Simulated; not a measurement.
# As on the P site in GaP: how the atoms around it move

As on the P site in GaP, a crystal with space group F4̄3m: neutral, in a supercell of 54 atoms. The atoms were relaxed with r²SCAN.

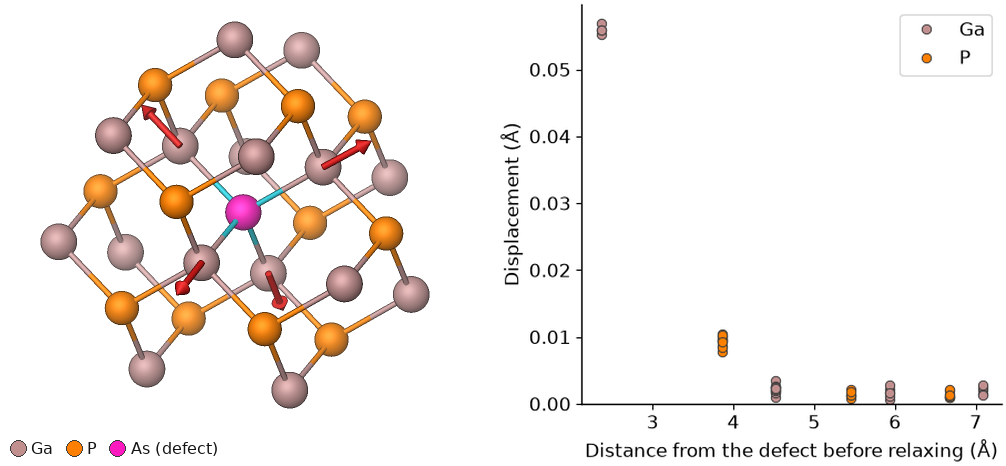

Left: the surroundings of the defect before relaxing, with arrows 26 times as long as the displacements. Right: how far each other atom moves.

The nearest neighbours of the As atom are four Ga. Their distance from it grows from 2.36 to 2.42 Å on average. The largest displacement of another atom is 0.06 Å; beyond 5.8 Å, half the shortest distance between a defect and its periodic image, no atom moves by more than 0.01 Å.

Run time: 5.9 min on 4 threads of Arm Neoverse V2, shared host (relaxation of atoms, r2SCAN, Ga27AsP26, 54 atoms, k-mesh 2×2×2, cutoff 500 eV).
